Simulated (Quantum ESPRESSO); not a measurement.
# Neighbours in Ca₂Pb, shell by shell

Ca₂Pb in the cubic space group Fm3̄m, a = 7.528 Å. The picture shows the structure after relaxing cell and atoms with PBEsol in Quantum ESPRESSO.

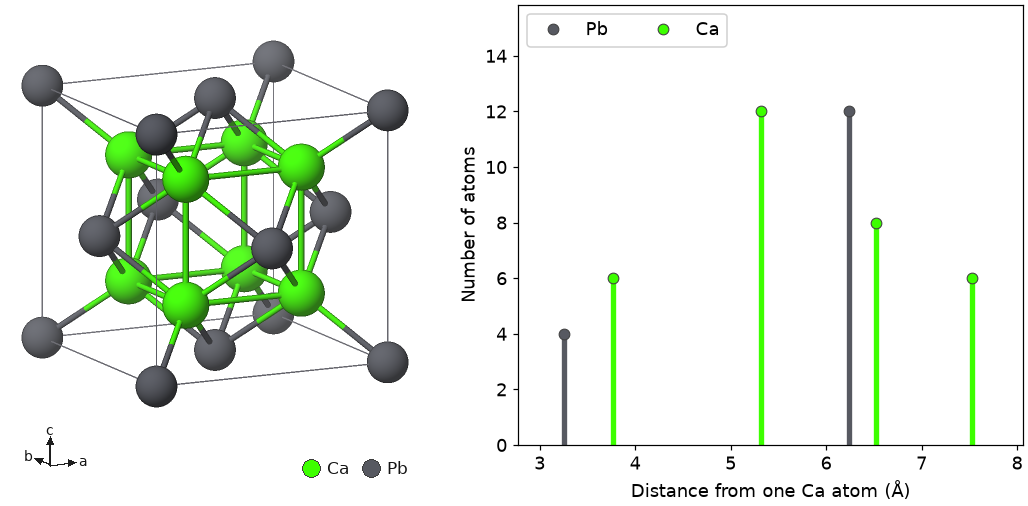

Counting outward from one Ca, the atoms come in shells: 4 Pb at 3.26 Å, 6 Ca at 3.76 Å, 12 Ca at 5.32 Å and 12 Pb at 6.24 Å. These are the distances at which a pair distribution function of the crystal peaks. The nearest other Ca atoms lie 3.76 Å away, 1.15 times as far as the first shell.

| distance (Å) | element | atoms |
| --- | --- | --- |
| 3.260 | Pb | 4 |
| 3.764 | Ca | 6 |
| 5.323 | Ca | 12 |
| 6.242 | Pb | 12 |
| 6.520 | Ca | 8 |
| 7.528 | Ca | 6 |

The run says nothing on whether this crystal structure is the stable one.

Measured cost: 91 s on 4 MPI ranks of Arm Neoverse V2, shared host (Quantum ESPRESSO's pw.x, cell relaxation, PBEsol, Ca2Pb, 3 atoms, k-mesh 6×6×6, cutoff 88 Ry).

[This study's Quantum ESPRESSO runs used version 7.5.]
